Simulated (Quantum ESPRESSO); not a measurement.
# Monolayer H-MoS2: surface electronic structure, part 9 of 9

Wanted: the bands by layer, the work function or ionisation potential, and valence spectra of monolayer H-MoS2.

What experiments report for this system:
- Band energy, valence band maximum at K above that at Gamma: 0.16 eV (scanning tunnelling spectroscopy; monolayer grown on HOPG; 77 K; Difference of STS thresholds assigned to K and Gamma; monolayer on graphite). “Determination of band alignment in the single-layer MoS2/WSe2 heterojunction”, 2015, pmc:4518320.
- Spin–orbit splitting, valence band splitting at K: 144 meV (ARPES, EDC fit, hv=31 eV; MBE-grown epitaxial monolayer islands on graphene/Ir(111); 20 K; From a fit to the energy distribution curve at K; supported on graphene/Ir(111)). “Narrow photoluminescence peak of epitaxial MoS2 on graphene/Ir(111)”, 2018, arxiv:1809.01886.
- Spin–orbit splitting, valence band splitting at K: 145 meV (ARPES; epitaxial monolayer on gold; Literature value cited from ref. 46; epitaxial monolayer on gold, substrate interaction possible). Quoted in “Excitons, trions and Rydberg states in monolayer MoS2 revealed by low temperature photocurrent spectroscopy”, 2020, arxiv:2004.02526.

Quantum ESPRESSO 7.5; DFT, PBE, plane waves, ultrasoft GBRV pseudopotentials, scalar-relativistic (the session's first sound run).

So far. Step 2 (The crystal that the slab is cut from: self-consistent …): At this level the gap is 0.96 eV on the k-mesh of the self-consistent run, which can miss the band edges.

## (12) With spin–orbit coupling

Level of this step: DFT, PBE, plane waves, norm-conserving PseudoDojo pseudopotentials, with spin-orbit coupling (Quantum ESPRESSO).

The bands are solved at chosen points on the fixed potential.

bands.in reads:

```
&control
  calculation = 'bands'
  prefix = 'pes'
  outdir = './tmp'
  pseudo_dir = './pp'
  verbosity = 'high'
/
&system
  ibrav = 0
  nat = 3
  ntyp = 2
  ecutwfc = 80.0
  ecutrho = 320.0
  occupations = 'smearing'
  nbnd = 42
  smearing = 'fd'
  degauss = 0.00147
  noncolin = .true.
  lspinorb = .true.
/
&electrons
  conv_thr = 3e-09
  mixing_beta = 0.3
  electron_maxstep = 120
  mixing_mode = 'local-TF'
  diago_full_acc = .true.
/
ATOMIC_SPECIES
S 32.0600 S.upf
Mo 95.9500 Mo.upf
CELL_PARAMETERS angstrom
 3.152601260 0.000000000 0.000000000
 -1.576300630 2.730232780 0.000000000
 0.000000000 0.000000000 18.081150000
ATOMIC_POSITIONS crystal
S 0.000000000 0.000000000 0.586607180
Mo 0.666666670 0.333333330 0.499942170
S 0.000000000 0.000000000 0.413280580
K_POINTS crystal
61
 0.33333333 0.33333333 0.00000000 1
 0.31666667 0.31666667 0.00000000 1
 0.30000000 0.30000000 0.00000000 1
 0.28333333 0.28333333 0.00000000 1
 0.26666667 0.26666667 0.00000000 1
 0.25000000 0.25000000 0.00000000 1
 ! [... 53 more points ...]
 0.34166667 0.31666667 0.00000000 1
 0.33333333 0.33333333 0.00000000 1
```

Command:

```bash
$ OMP_NUM_THREADS=1 mpirun -n 8 pw.x -nk 8 -in bands.in > bands.out
```

The log of the run:

```text
[banner, memory and clock lines left out]
Program PWSCF v.7.5 starts

          URL

     Atomic positions and unit cell read from directory:
     ./tmp/pes.save/

     Message from routine setup:
     using ibrav=0 with symmetry is DISCOURAGED, use correct ibrav instead

     G-vector sticks info

     bravais-lattice index     =            0
     lattice parameter (alat)  =       5.9576  a.u.
     unit-cell volume          =    1050.2468 (a.u.)^3
     number of atoms/cell      =            3
     number of atomic types    =            2
     number of electrons       =        26.00
     number of Kohn-Sham states=           42
     kinetic-energy cutoff     =      80.0000  Ry
     charge density cutoff     =     320.0000  Ry
     Exchange-correlation= PBE
                           (   1   4   3   4   0   0   0)
     Non magnetic calculation with spin-orbit

     celldm(1)=   5.957553  celldm(2)=   0.000000  celldm(3)=   0.000000
     celldm(4)=   0.000000  celldm(5)=   0.000000  celldm(6)=   0.000000

     crystal axes: (cart. coord. in units of alat)
               a(1) = (   1.000000   0.000000   0.000000 )
               a(2) = (  -0.500000   0.866025   0.000000 )
               a(3) = (   0.000000   0.000000   5.735311 )

     reciprocal axes: (cart. coord. in units 2 pi/alat)
               b(1) = (  1.000000  0.577350 -0.000000 )
               b(2) = (  0.000000  1.154701  0.000000 )
               b(3) = (  0.000000 -0.000000  0.174358 )

     PseudoPot. # 1 for S  read from file:
     ./pp/S.upf
     Pseudo is Norm-conserving + core correction, Zval =  6.0
     Generated using ONCVPSP code by D. R. Hamann
     Using radial grid of 1146 points, 10 beta functions with:
                l(1) =   0
                l(2) =   0
                l(3) =   1
                l(4) =   1
                l(5) =   1
                l(6) =   1
                l(7) =   2
                l(8) =   2
                l(9) =   2
               l(10) =   2

     PseudoPot. # 2 for Mo read from file:
     ./pp/Mo.upf
     Pseudo is Norm-conserving + core correction, Zval = 14.0
     Generated using ONCVPSP code by D. R. Hamann
     Using radial grid of 1640 points, 10 beta functions with:
                l(1) =   0
                l(2) =   0
                l(3) =   1
                l(4) =   1
                l(5) =   1
                l(6) =   1
                l(7) =   2
                l(8) =   2
                l(9) =   2
               l(10) =   2

     atomic species   valence    mass     pseudopotential
     S                 6.00    32.06000     S ( 1.00)
     Mo               14.00    95.95000     Mo( 1.00)

      6 Sym. Ops. (no inversion) found

                                    s                        frac. trans.

      isym =  1     identity

 cryst.   s( 1) = (     1          0          0      )
                  (     0          1          0      )
                  (     0          0          1      )

 cart.    s( 1) = (  1.0000000  0.0000000  0.0000000 )
                  (  0.0000000  1.0000000  0.0000000 )
                  (  0.0000000  0.0000000  1.0000000 )

      isym =  2     120 deg rotation - cryst. axis [0,0,1]

 cryst.   s( 2) = (     0          1          0      )
                  (    -1         -1          0      )
                  (     0          0          1      )

 cart.    s( 2) = ( -0.5000000 -0.8660254  0.0000000 )
                  (  0.8660254 -0.5000000  0.0000000 )
                  (  0.0000000  0.0000000  1.0000000 )

      isym =  3     120 deg rotation - cryst. axis [0,0,-1]

 cryst.   s( 3) = (    -1         -1          0      )
                  (     1          0          0      )
                  (     0          0          1      )

 cart.    s( 3) = ( -0.5000000  0.8660254  0.0000000 )
                  ( -0.8660254 -0.5000000  0.0000000 )
                  (  0.0000000  0.0000000  1.0000000 )

      isym =  4     inv. 180 deg rotation - cart. axis [1,0,0]

 cryst.   s( 4) = (    -1          0          0      )
                  (     1          1          0      )
                  (     0          0          1      )

 cart.    s( 4) = ( -1.0000000  0.0000000  0.0000000 )
                  (  0.0000000  1.0000000  0.0000000 )
                  (  0.0000000  0.0000000  1.0000000 )

      isym =  5     inv. 180 deg rotation - cryst. axis [0,1,0]

 cryst.   s( 5) = (     1          1          0      )
                  (     0         -1          0      )
                  (     0          0          1      )

 cart.    s( 5) = (  0.5000000  0.8660254  0.0000000 )
                  (  0.8660254 -0.5000000  0.0000000 )
                  (  0.0000000  0.0000000  1.0000000 )

      isym =  6     inv. 180 deg rotation - cryst. axis [1,1,0]

 cryst.   s( 6) = (     0         -1          0      )
                  (    -1          0          0      )
                  (     0          0          1      )

 cart.    s( 6) = (  0.5000000 -0.8660254  0.0000000 )
                  ( -0.8660254 -0.5000000  0.0000000 )
                  (  0.0000000  0.0000000  1.0000000 )

   Cartesian axes

     site n.     atom                  positions (alat units)
         1        S      tau(   1) = (   0.0000000   0.0000000   3.3643749  )
         2        Mo     tau(   2) = (   0.5000000   0.2886751   2.8673240  )
         3        S      tau(   3) = (   0.0000000   0.0000000   2.3702928  )

   Crystallographic axes

     site n.     atom                  positions (cryst. coord.)
         1        S      tau(   1) = (  0.0000000  0.0000000  0.5866072  )
         2        Mo     tau(   2) = (  0.6666667  0.3333333  0.4999422  )
         3        S      tau(   3) = (  0.0000000  0.0000000  0.4132806  )

     number of k points=    61  Fermi-Dirac smearing, width (Ry)=  0.0015
                       cart. coord. in units 2pi/alat
        k(    1) = (   0.3333333   0.5773503   0.0000000), wk =   0.0163934
        k(    2) = (   0.3166667   0.5484828   0.0000000), wk =   0.0163934
        k(    3) = (   0.3000000   0.5196152   0.0000000), wk =   0.0163934
        k(    4) = (   0.2833333   0.4907477   0.0000000), wk =   0.0163934
        k(    5) = (   0.2666667   0.4618802   0.0000000), wk =   0.0163934
        k(    6) = (   0.2500000   0.4330127   0.0000000), wk =   0.0163934
        k(    7) = (   0.2333333   0.4041452   0.0000000), wk =   0.0163934
        k(    8) = (   0.2166667   0.3752777   0.0000000), wk =   0.0163934
        k(    9) = (   0.2000000   0.3464102   0.0000000), wk =   0.0163934
        k(   10) = (   0.1833333   0.3175426   0.0000000), wk =   0.0163934
        k(   11) = (   0.1666667   0.2886751   0.0000000), wk =   0.0163934
        k(   12) = (   0.1500000   0.2598076   0.0000000), wk =   0.0163934
        k(   13) = (   0.1333333   0.2309401   0.0000000), wk =   0.0163934
        k(   14) = (   0.1166667   0.2020726   0.0000000), wk =   0.0163934
        k(   15) = (   0.1000000   0.1732051   0.0000000), wk =   0.0163934
        k(   16) = (   0.0833333   0.1443376   0.0000000), wk =   0.0163934
[...]
cryst. coord.
[...]
k(   54) = (   0.3916667   0.2166667   0.0000000), wk =   0.0163934
        k(   55) = (   0.3833333   0.2333333   0.0000000), wk =   0.0163934
        k(   56) = (   0.3750000   0.2500000   0.0000000), wk =   0.0163934
        k(   57) = (   0.3666667   0.2666667   0.0000000), wk =   0.0163934
        k(   58) = (   0.3583333   0.2833333   0.0000000), wk =   0.0163934
        k(   59) = (   0.3500000   0.3000000   0.0000000), wk =   0.0163934
        k(   60) = (   0.3416667   0.3166667   0.0000000), wk =   0.0163934
        k(   61) = (   0.3333333   0.3333333   0.0000000), wk =   0.0163934

     Dense  grid:   101355 G-vectors     FFT dimensions: (  36,  36, 200)

     Dynamical RAM for                 wfc:      16.27 MB

     Dynamical RAM for     wfc (w. buffer):      16.27 MB

     Dynamical RAM for           str. fact:       3.09 MB

     Dynamical RAM for           local pot:       0.00 MB

     Dynamical RAM for          nlocal pot:      19.75 MB

     Dynamical RAM for                qrad:       7.52 MB

     Dynamical RAM for          rho,v,vnew:      42.29 MB

     Dynamical RAM for           G-vectors:       6.57 MB

     Dynamical RAM for          h,s,v(r/c):       0.32 MB

     Dynamical RAM for          <psi|beta>:       0.13 MB

     Dynamical RAM for                 psi:      32.53 MB

     Dynamical RAM for                hpsi:      32.53 MB

     Dynamical RAM for      wfcinit/wfcrot:      24.44 MB

     The potential is recalculated from file :
     ./tmp/pes.save/charge-density

     Starting wfcs are   36 randomized atomic wfcs +    6 random wfcs

     Band Structure Calculation
     Davidson diagonalization with overlap

     Computing kpt #:     1  of     8 on this pool

     Computing kpt #:     2  of     8 on this pool

     Computing kpt #:     3  of     8 on this pool

     Computing kpt #:     4  of     8 on this pool

     Computing kpt #:     5  of     8 on this pool

     Computing kpt #:     6  of     8 on this pool

     Computing kpt #:     7  of     8 on this pool

     Computing kpt #:     8  of     8 on this pool

     ethr =  1.15E-11,  avg # of iterations = 57.0

     End of band structure calculation

          k = 0.3333 0.5774 0.0000 ( 12666 PWs)   bands (ev):

   -61.0886 -61.0886 -37.0094 -36.9842 -34.6043 -34.5526 -34.4895 -34.4730
   -12.2918 -12.2333 -12.2293 -12.2272  -5.8231  -5.8161  -4.9984  -4.9630
    -4.4812  -4.4221  -3.8941  -3.8752  -3.2716  -3.2216  -2.5435  -2.5202
    -0.3966  -0.2506   1.4547   1.4574   2.6965   2.7289   3.2335   3.3758
     4.6537   4.7374   6.9151   7.0354   7.2713   7.2744   9.2748   9.2830
    10.1603  10.1894

          k = 0.3167 0.5485 0.0000 ( 12642 PWs)   bands (ev):

   -61.0888 -61.0888 -37.0088 -36.9839 -34.6040 -34.5539 -34.4869 -34.4718
   -12.3024 -12.2392 -12.2384 -12.2349  -5.8038  -5.7967  -5.0839  -5.0489
    -4.3880  -4.3336  -3.8707  -3.8570  -3.2976  -3.2510  -2.5090  -2.4896
    -0.4252  -0.2828   1.4912   1.4925   2.7087   2.7397   3.1992   3.3407
     4.6337   4.7159   6.8729   6.9637   7.3666   7.3991   9.2291   9.2371
    10.0687  10.0961

          k = 0.3000 0.5196 0.0000 ( 12644 PWs)   bands (ev):

   -61.0894 -61.0894 -37.0069 -36.9828 -34.6023 -34.5565 -34.4805 -34.4685
   -12.3366 -12.2751 -12.2566 -12.2524  -5.7441  -5.7365  -5.2351  -5.2051
    -4.2085  -4.1649  -3.8075  -3.8050  -3.3665  -3.3264  -2.4153  -2.4041
    -0.5074  -0.3736   1.5835   1.5941   2.7373   2.7632   3.0968   3.2339
     4.5810   4.6584   6.8574   6.9238   7.5428   7.5988   9.0920   9.0993
     9.8275   9.8480

          k = 0.2833 0.4907 0.0000 ( 12646 PWs)   bands (ev):

   -61.0904 -61.0904 -37.0036 -36.9807 -34.5986 -34.5583 -34.4720 -34.4637
[...]
9.5200   9.5294

          k = 0.2667 0.4619 0.0000 ( 12656 PWs)   bands (ev):

[...]
9.2227   9.2293

          k = 0.2500 0.4330 0.0000 ( 12670 PWs)   bands (ev):

[...]
9.0191   9.0491

          k = 0.2333 0.4041 0.0000 ( 12677 PWs)   bands (ev):

[...]
8.9478   8.9765

          k = 0.2167 0.3753 0.0000 ( 12695 PWs)   bands (ev):

[...]
8.7630   8.7662

          k = 0.2000 0.3464 0.0000 ( 12723 PWs)   bands (ev):

[...]
8.4598   8.4609

          k = 0.1833 0.3175 0.0000 ( 12729 PWs)   bands (ev):

[...]
8.4222   8.4418

          k = 0.1667 0.2887 0.0000 ( 12739 PWs)   bands (ev):

[...]
8.6573   8.6703

          k = 0.1500 0.2598 0.0000 ( 12719 PWs)   bands (ev):

[...]
8.7502   8.7504

          k = 0.1333 0.2309 0.0000 ( 12705 PWs)   bands (ev):

[...]
8.5633   8.5633

          k = 0.1167 0.2021 0.0000 ( 12733 PWs)   bands (ev):

[...]
8.3499   8.3516

          k = 0.1000 0.1732 0.0000 ( 12715 PWs)   bands (ev):

[...]
7.9021   7.9065

          k = 0.0833 0.1443 0.0000 ( 12749 PWs)   bands (ev):

[...]
7.4639   7.4676

[...]
k = 0.3917 0.4763 0.0000 ( 12662 PWs)   bands (ev):

[...]
9.4977   9.5377

          k = 0.3833 0.4907 0.0000 ( 12664 PWs)   bands (ev):

[...]
9.6332   9.6696

          k = 0.3750 0.5052 0.0000 ( 12666 PWs)   bands (ev):

[...]
9.7629   9.7963

          k = 0.3667 0.5196 0.0000 ( 12678 PWs)   bands (ev):

[...]
9.8836   9.9149

          k = 0.3583 0.5340 0.0000 ( 12680 PWs)   bands (ev):

[...]
9.9911  10.0209

          k = 0.3500 0.5485 0.0000 ( 12662 PWs)   bands (ev):

[...]
10.0789  10.1081

          k = 0.3417 0.5629 0.0000 ( 12664 PWs)   bands (ev):

[...]
-4.4561  -4.3992  -3.8856  -3.8686  -3.2778  -3.2287  -2.5354  -2.5131
    -0.4032  -0.2581   1.4640   1.4657   2.7002   2.7323   3.2255   3.3677
     4.6482   4.7316   6.8939   7.0002   7.3050   7.3222   9.2648   9.2730
    10.1386  10.1676

          k = 0.3333 0.5774 0.0000 ( 12666 PWs)   bands (ev):

   -61.0886 -61.0886 -37.0094 -36.9842 -34.6043 -34.5526 -34.4895 -34.4730
   -12.2918 -12.2333 -12.2293 -12.2272  -5.8231  -5.8161  -4.9984  -4.9630
    -4.4812  -4.4221  -3.8941  -3.8752  -3.2716  -3.2216  -2.5435  -2.5202
    -0.3966  -0.2506   1.4547   1.4574   2.6965   2.7289   3.2335   3.3758
     4.6537   4.7374   6.9151   7.0354   7.2713   7.2744   9.2748   9.2830
    10.1603  10.1894

     XML data file, pseudopotentials, collected wavefunctions

                                        0.00s GPU  (     483 calls)
```

Wall time 5 min (8 MPI ranks of Arm Neoverse N1, shared host); 40 min of CPU time.

Numbers from this step:

```
gap on the path              : 1.705 eV
least direct gap on the path : 1.705 eV
valence top on path          : 0 eV
```

Electronic bands along the path, in eV, zero at the valence-band maximum; v1 is the highest filled band, c1 the lowest empty one:

| point | v4 | v3 | v2 | v1 | c1 | c2 | c3 | c4 |
| --- | --- | --- | --- | --- | --- | --- | --- | --- |
| K | -2.29 | -2.27 | -0.15 | 0.00 | 1.71 | 1.71 | 2.95 | 2.98 |
| Γ | -1.48 | -1.48 | -0.15 | -0.15 | 2.73 | 2.73 | 2.81 | 2.81 |
| M | -0.98 | -0.98 | -0.71 | -0.71 | 2.27 | 2.27 | 2.78 | 2.78 |
| K | -2.29 | -2.27 | -0.15 | 0.00 | 1.71 | 1.71 | 2.95 | 2.98 |

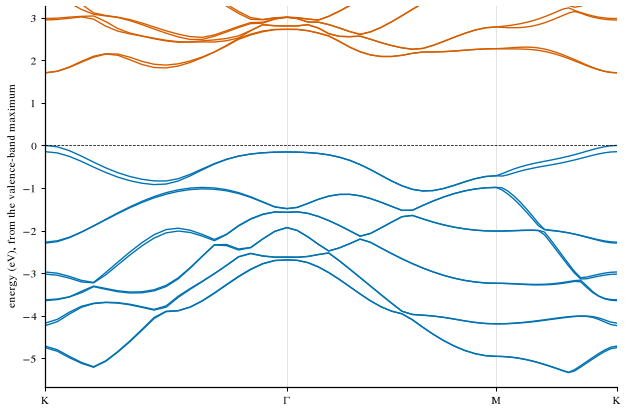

Electronic bands along the path; lines of filled and empty bands in two colours.

The path shows a direct gap of 1.71 eV (valence top at K, conduction bottom at K).

## (13) Outcome

* ionisation potential: 5.92 eV
* electron affinity (Kohn–Sham): 4.14 eV

The valence top of monolayer H-MoS2 lies 5.92 eV below the vacuum and the lowest empty level 4.14 eV without spin–orbit coupling (5.84 and 4.13 eV with it). The gap on the path is direct at K; with spin–orbit coupling it is direct at K, 1.71 eV. The scalar-relativistic gap is 0.83 eV wider than in the crystal as given, the usual direction, since the bands that disperse along the stacking narrow in few sheets; relaxation of the sheet may add to it. At 21.2 eV the valence spectrum has its highest listed peaks within 10.7 eV at 0.8 eV (Mo 4d), 1.9 eV (Mo 4d), 3.2 eV (Mo 4d), 3.9 eV (Mo 4d) and 5.1 eV (Mo 4d). At 1486.7 eV the valence spectrum has its highest listed peaks within 13 eV at 0.8 eV (Mo 4d), 1.9 eV (Mo 4d), 3.2 eV (Mo 4d), 3.9 eV (mixed, Mo 4d leading) and 12.2 eV (S 3s). The shell named is the one with most of the intensity, cross sections included, not always the one with most states there. In the main run, from 1486.7 eV towards hard X-rays the S 3s share grows by 34 points, as its cross section falls more slowly with photon energy than those of the shells it gains on. Against experiment, the valence top at K less that at Γ, with spin–orbit coupling, is 0.15 eV here and 0.16 eV measured (“Determination of band alignment in the single-layer MoS2/WSe2 heterojunction”, 2015, pmc:4518320), alike to 0.05 eV. Against experiment, the spin–orbit splitting of the valence top at K is 0.15 eV here and 0.14 eV measured (“Narrow photoluminescence peak of epitaxial MoS2 on graphene/Ir(111)”, 2018, arxiv:1809.01886), alike to 0.05 eV. The measured sheets lay on substrates, which the free-standing cell leaves out. The affinity uses the Kohn–Sham gap, which is too small, so the true affinity is lower and the true ionisation potential usually higher.

[Logs are printed without paths, hosts, clocks, repeated set-up lines and the standing remarks that a program may print on its own settings, such as how far it seeks lower states.]

[Hosts, paths, dates, database ids (printed as entryN), source tags and the programs' standing remarks are cut or masked in the printed files.]

[Maps of the electrostatic potential energy from the unnamed code leave out the sawtooth potential of an applied field or a dipole correction, so their vacuum need not be flat; work functions include it.]
